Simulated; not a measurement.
# Where Mn_Ca puts its levels in the gap of CaO (Fm-3m)

Wanted: the transition levels of a substitutional impurity in CaO (Fm-3m), from a cell of 54 host atoms with 1 Ca taken out and 1 Mn put in.

Program: an electronic-structure code. Level of theory: place-levels on r2SCAN runs: charge-transition levels and formation energies with image-charge correction and potential alignment at the atomic sites; PAW set soft_1. Results are calculated unless marked as measured.

### 1. The starting structure

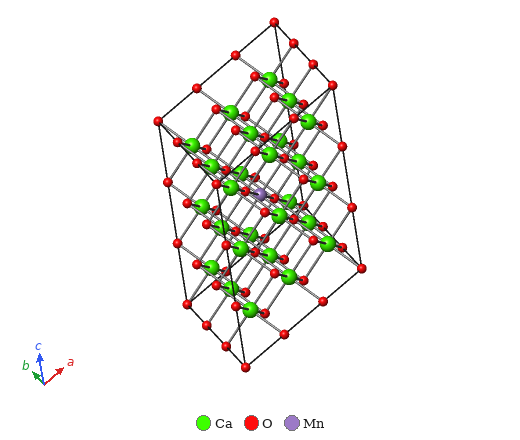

The cell as given, from a free direction (calcium green, oxygen red, manganese light purple). Bonds to atoms that aren't drawn are left out. Some periodic images of atoms are drawn too.

The cell holds 54 atoms: 26 Ca, 27 O and 1 Mn. Cell: a = 10.173 Å, b = 10.173 Å, c = 10.173 Å, α = 60.0°, β = 60.0°, γ = 60.0°. It derives from CaO (space group Fm-3m). Nearest the centre at fractional (0.667, 0.667, 0.333): Mn51 at 0.00 Å, O28 at 2.40 Å, O44 at 2.40 Å, O32 at 2.40 Å, O34 at 2.40 Å, O46 at 2.40 Å, O50 at 2.40 Å, Ca21 at 3.39 Å.

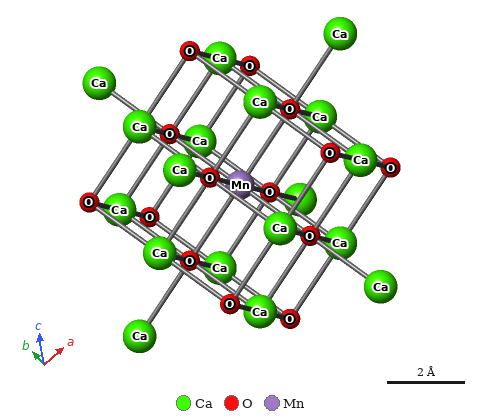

The atoms within 5 Å of the centre.

Screening for the image-charge correction: ε∞ = 3.85, ε0 = 16.67, computed on the host (DFPT, PBEsol, on the r2SCAN cell), and a cell off the functional's own equilibrium shifts the ionic part.

The cell's shortest repeat is 10.2 Å.

### 2. Charge states

Levels follow from differences of total energies between charge states, each relaxed by itself.

Random displacements of about 0.05 Å break the site symmetry at the start, so that the relaxation can reach a distorted minimum if there is one. Forces are taken at one point at (¼, ¼, ¼). The cell holds 1 electron more than the neutral one, with a uniform background that keeps it neutral on the whole.

The sampling was tested on the host first: at the k-points planned (1x1x1 shifted 0.25 0.25 0.25) its energy lies 0.005 eV an atom from the dense-mesh value, under the bound of 0.02 eV set for this test; that bounds the host's error, not the defect's.

One of the inputs; charge, spin and start change from state to state.

File qm1.relax/input.yaml:

```yaml
crystal:
  lattice:
    - [0.0, 7.19307716, 7.19307716]
    - [7.19307716, 0.0, 7.19307716]
    - [7.19307716, 7.19307716, 0.0]
  atoms:
    - { symbol: Ca, position: [0.0, 0.0, 0.0] }
    - { symbol: O, position: [0.16666667, 0.16666667, 0.16666667] }
[... 6 atom lines left out ...]
    - { symbol: Ca, position: [0.0, 0.33333333, 0.33333333] }
[... 3 atom lines left out ...]
    - { symbol: Ca, position: [0.0, 0.66666667, 0.0] }
[... 1 atom line left out ...]
    - { symbol: Ca, position: [0.0, 0.66666667, 0.33333333] }
[... 5 atom lines left out ...]
    - { symbol: Ca, position: [0.33333333, 0.0, 0.33333333] }
[... 4 atom lines left out ...]
    - { symbol: O, position: [0.5, 0.5, 0.16666667] }
[... 1 atom line left out ...]
    - { symbol: O, position: [0.5, 0.5, 0.5] }
[... 3 atom lines left out ...]
    - { symbol: O, position: [0.5, 0.83333333, 0.16666667] }
    - { symbol: Ca, position: [0.33333333, 0.66666667, 0.33333333] }
    - { symbol: O, position: [0.5, 0.83333333, 0.5] }
    - { symbol: Ca, position: [0.33333333, 0.66666667, 0.66666667] }
[... 1 atom line left out ...]
    - { symbol: Ca, position: [0.66666667, 0.0, 0.0] }
[... 1 atom line left out ...]
    - { symbol: Ca, position: [0.66666667, 0.0, 0.33333333] }
[... 4 atom lines left out ...]
    - { symbol: O, position: [0.83333333, 0.5, 0.16666667] }
    - { symbol: Ca, position: [0.66666667, 0.33333333, 0.33333333] }
    - { symbol: O, position: [0.83333333, 0.5, 0.5] }
    - { symbol: Ca, position: [0.66666667, 0.33333333, 0.66666667] }
[... 1 atom line left out ...]
    - { symbol: Ca, position: [0.66666667, 0.66666667, 0.0] }
    - { symbol: O, position: [0.83333333, 0.83333333, 0.16666667] }
    - { symbol: Mn, position: [0.66666667, 0.66666667, 0.33333333] }
[... 1 atom line left out ...]
    - { symbol: Ca, position: [0.66666667, 0.66666667, 0.66666667] }
    - { symbol: O, position: [0.83333333, 0.83333333, 0.83333333] }
  host:
    repeats: [3, 3, 3]
    atoms:
      - { symbol: Ca, position: [0.0, 0.0, 0.0] }
      - { symbol: O, position: [0.5, 0.5, 0.5] }
total_charge: -1
basis:
  ecutwfc: 500
  xc_grid: 2
hamiltonian:
  xc: r2scan
  pseudopotentials: { kind: paw, paw: { folder: soft_1 } }
kpoints:
  mp_grid: { grid: [1, 1, 1], shift: [0.25, 0.25, 0.25] }
scf:
  occupations: { method: fixed }
  max_iter: 80
output:
  forces: true
  charged_corrections:
    epsilon: 3.85
    static_epsilon: 16.67
    defect_position: [0.666667, 0.666667, 0.333333]
relax:
  f_tol: 0.02
  max_steps: 80
  random_displacement: { amplitude: 0.05, seed: 4200 }
checkpoint:
  write: "../qm1.relax.run"
  compress: false
  write_wavefunctions: true
  write_every: 100000
```

On the command line:

```sh
dft run input.yaml --threads 4 --pin off --max-ram 15073MiB --backend cpu --events-out ev --progress --plain --runs-dir out
```

The relaxed structure is kept and the sampling changed to a 2×2×2 shifted mesh.

The run of this state that the levels use, under r2SCAN:

File qm1.point/input.yaml:

```yaml
crystal:
  checkpoint: "../qm1.relax.run"
  host: checkpoint
total_charge: -1
basis:
  ecutwfc: 500
  xc_grid: 2
hamiltonian:
  xc: r2scan
  pseudopotentials: { kind: paw, paw: { folder: soft_1 } }
kpoints:
  mp_grid: { grid: [2, 2, 2], shift: [0.5, 0.5, 0.5] }
scf:
  occupations: { method: fermi_dirac, width: 0.01 }
  max_iter: 80
output:
  forces: true
  eigenvalues: true
  charged_corrections:
    epsilon: 3.85
    static_epsilon: 16.67
    defect_position: [0.666667, 0.666667, 0.333333]
  eigenstates: { localisation: true }
  populations: true
  band_densities: [{ bands: [v1, v1] }, { bands: [c1, c1] }]
  write_density: true
  write_potential: true
  volumetric_format: npy
checkpoint:
  read: "../qm1.relax.run"
  write: "../qm1.point.run"
  compress: false
  write_wavefunctions: false
  write_every: 100000
```

Relaxations under r2SCAN at one point at (¼, ¼, ¼); times on 4 threads of Arm Neoverse V2, shared host:

```csv
charge,moment (μB),occupations,outcome,steps,largest displacement against the far atoms (Å),time
−1,0,fixed,converged,5,0.06,94 s
−1,4,fixed,converged,6,0.04,4.7 min
−1,2,fixed,converged,8,0.08,9.4 min
0,1,fixed,converged,7,0.09,6.7 min
0,5,fixed,converged,5,0.06,2.6 min
0,3,fixed,converged,7,0.18,7.2 min
+1,0,fixed,converged,20,0.33,5.4 min
+1,4,fixed,converged,9,0.36,4.8 min
+1,2,fixed,not converged,-,-,4.7 min
+1,2,fermi-dirac,converged,8,0.42,12 min
```

Single points under r2SCAN at a 2×2×2 shifted mesh; times on 4 threads of Arm Neoverse V2, shared host:

```
charge  moment (μB)  occupations    outcome     time
    −1            0  fermi-dirac  converged     97 s
    −1            4  fermi-dirac  converged  3.7 min
    −1            2  fermi-dirac  converged  7.7 min
     0            1  fermi-dirac  converged  6.3 min
     0            5  fermi-dirac  converged  3.2 min
     0            3  fermi-dirac  converged    4 min
    +1            0  fermi-dirac  converged     95 s
    +1            4  fermi-dirac  converged    3 min
    +1            2  fermi-dirac  converged  3.3 min
```

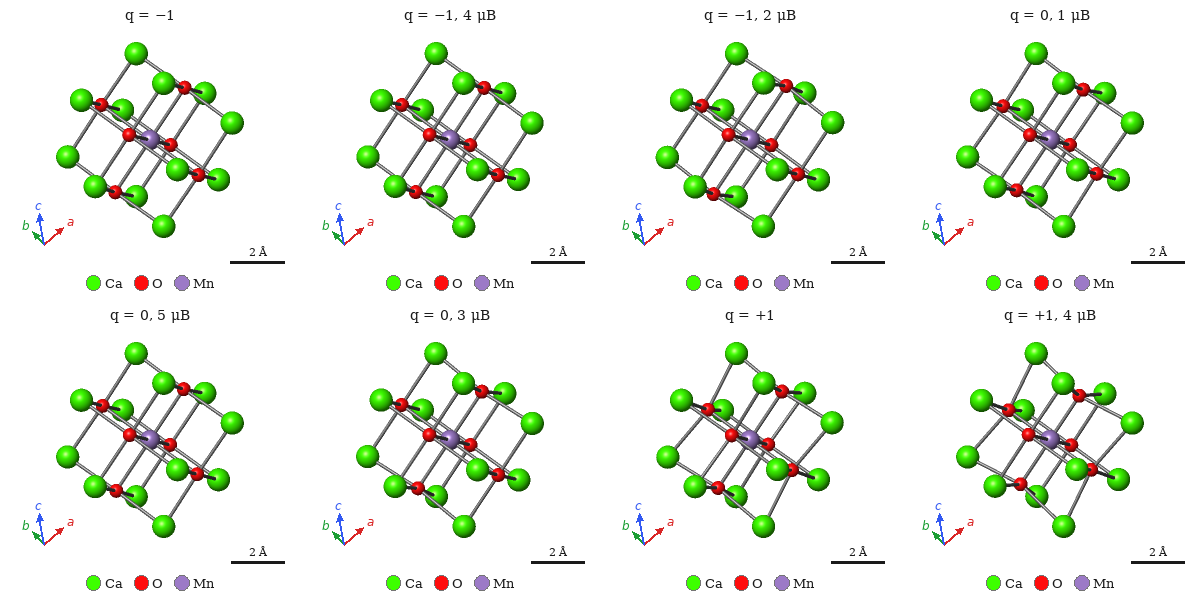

The structures near the centre after relaxation with r2SCAN, by charge.

Distances (Å) from Mn51 to the nearest atoms after relaxation with r2SCAN:

```csv
charge,moment (μB),1.,2.,3.,4.,5.,6.
−1,0,O 2.38,O 2.38,O 2.38,O 2.38,O 2.38,O 2.38
−1,4,O 2.39,O 2.39,O 2.39,O 2.39,O 2.39,O 2.40
−1,2,O 2.34,O 2.36,O 2.45,O 2.45,O 2.47,O 2.48
0,1,O 2.31,O 2.31,O 2.31,O 2.31,O 2.31,O 2.31
0,5,O 2.34,O 2.34,O 2.34,O 2.34,O 2.34,O 2.35
0,3,O 2.22,O 2.22,O 2.36,O 2.36,O 2.39,O 2.39
+1,0,O 2.07,O 2.08,O 2.11,O 2.13,O 2.20,O 2.24
+1,4,O 2.04,O 2.04,O 2.04,O 2.04,O 2.47,O 2.47
+1,2,O 1.97,O 1.97,O 2.25,O 2.25,O 2.25,O 2.25
```

(Continued in part 2 of 2.)

[Logs are printed without paths, hosts, clocks, repeated set-up lines and the standing remarks that a program may print on its own settings, such as how far it seeks lower states.]

[Hosts, paths, dates, database ids (printed as entryN), source tags and the programs' standing remarks are cut or masked in the printed files.]

[Where a table of states has a column of steps, it counts the stored structures, which are thinned; the runs took as many ionic steps or more.]

[A defect's name tells the site on which it was built; relaxed atoms can leave that site.]

[For some hosts the program warned that the k-mesh of the response run may be too coarse for force constants and the static dielectric constant; such warnings are not shown here.]
